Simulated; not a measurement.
Consider CaS (Oldhamite), space group Fm-3m.

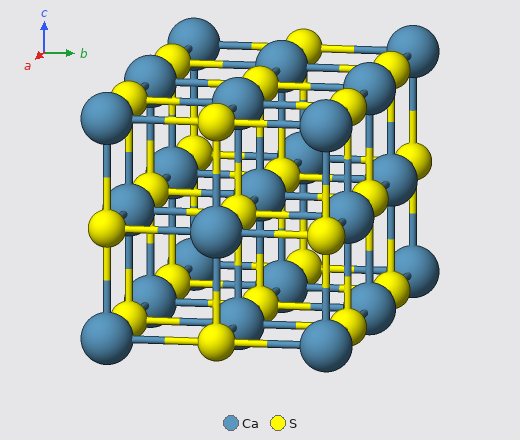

The structure (calcium blue, sulfur yellow). 2×1×1 conventional cells are drawn. Some periodic images of atoms are drawn too.

The structure is cubic, space group Fm-3m (No. 225). The conventional cell has a = 5.686 Å, b = 5.686 Å, c = 5.686 Å, α = 90.00°, β = 90.00°, γ = 90.00°. Nearest to Ca lie 6 S at 2.84 Å. Nearest to S lie 6 Ca at 2.84 Å. Farther neighbours and most contacts between anions are not listed.

```yaml
crystal:
  lattice:
    - [0.00000, 2.84300, 2.84300]
    - [2.84300, 0.00000, 2.84300]
    - [2.84300, 2.84300, 0.00000]
  atoms:
    - { symbol: Ca, position: [0.00000, 0.00000, 0.00000] }
    - { symbol: S, position: [0.50000, 0.50000, 0.50000] }
```

Computed with an electronic-structure code: DFT, PBE, plane-wave PAW, default files, scalar-relativistic, independent-particle optical response without local fields. Run with response mesh 10×10×10, line width 0.15 eV, cutoff 420 eV, fixed occupations. Excitons and phonon-assisted transitions are missing, and so are local fields; PBE gaps are as a rule too small, which pulls the onset down and ε∞ up.

The database entry behind the starting cell differs from later determinations by our own check (0.1 to 0.3 % short, probably kX units), so it need not match the best structure at ambient conditions.

**Question.** What does the calculation give for the Im ε against photon energy?

Light drives vertical transitions, so the absorption sets in only above the least direct gap, 3.16 eV, apart from the broadening. The most distinct maxima of the Im ε, any direction lie at 6.25 and 11.95 eV, the highest at 6.25 eV. It passes 3 % of its top at 3.1 eV.

Im ε, any direction against photon energy; read off at these points:

| photon energy (eV) | Im ε, any direction |
| --- | --- |
| 2.0 | 0 |
| 3.0 | 0.0683 |
| 4.0 | 4.39 |
| 5.0 | 6.55 |
| 6.0 | 7.59 |
| 6.2 | 8.12 |
| 7.0 | 7.28 |
| 8.0 | 5.82 |
| 9.0 | 3.31 |
| 10.0 | 1.35 |
| 11.0 | 1.61 |
| 12.0 | 2.38 |
| 13.0 | 0.953 |
| 14.0 | 0.872 |
| 15.0 | 0.460 |

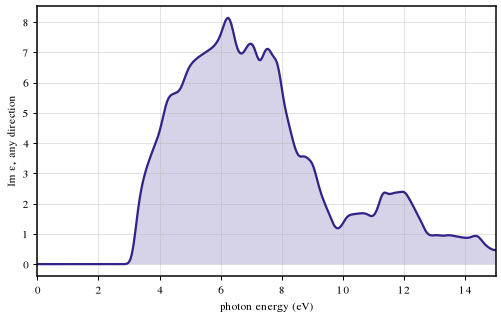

Im ε, any direction, plotted against photon energy.

Cost of the run (SCF and optical response, PBE, CaS, 2 atoms, k-mesh 7×7×7, cutoff 420 eV, dense mesh 10×10×10): 6 s of wall time on 4 threads of Arm Neoverse V1, shared host.

[Logs are printed without paths, hosts, clocks, repeated set-up lines and the standing remarks that a program may print on its own settings, such as how far it seeks lower states.]

[Hosts, paths, dates, database ids (printed as entryN), source tags and the programs' standing remarks are cut or masked in the printed files.]
